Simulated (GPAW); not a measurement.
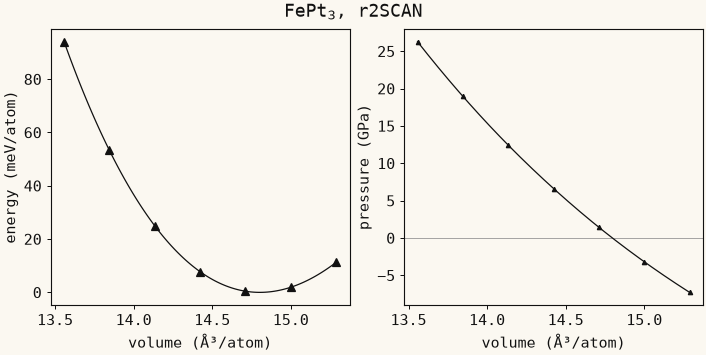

Plotted: energy and pressure against volume for FePt₃, space group Pm-3m (No. 221).

Cell as given: a = 3.864 Å, b = 3.864 Å, c = 3.864 Å, α = 90.00°, β = 90.00°, γ = 90.00°; 4 atoms.

Method: PAW DFT in plane waves, on a grid or in atomic orbitals, collinear spins; energies at scaled volumes of the given cell, shape and fractions fixed, counted from the fit's minimum, third-order Birch-Murnaghan fit (GPAW 26.7.0). Level: r2SCAN, collinear spin.

```
         setting                                 value
          k mesh                                 5×5×5
     occupations                           Fermi–Dirac
  smearing width                               0.05 eV
      potentials  GPAW PAW data sets (gpaw data 1.2.1)
     wave cutoff                                600 eV
program settings                              basis pw
```

### What equilibrium volume and bulk modulus follow from the curve?

A third-order Birch–Murnaghan fit gives V0 = 14.80 Å³/atom, B0 = 242 GPa and B′ = 4.9.

### What does the pressure do across the range?

It falls from 26.27 GPa at volume 13.56 Å³/atom to −7.28 GPa at 15.29 Å³/atom, and changes sign near 14.80 Å³/atom.

Caveats: the fit and the printed pressures don't fully agree, or the minimum lies near the end of the range; spin-orbit coupling left out, heavy elements.

Timing: the r2SCAN equation of state behind this (4 atoms in its input) took 22 min of wall time on one thread of Arm Neoverse V1. The host was shared with other jobs.
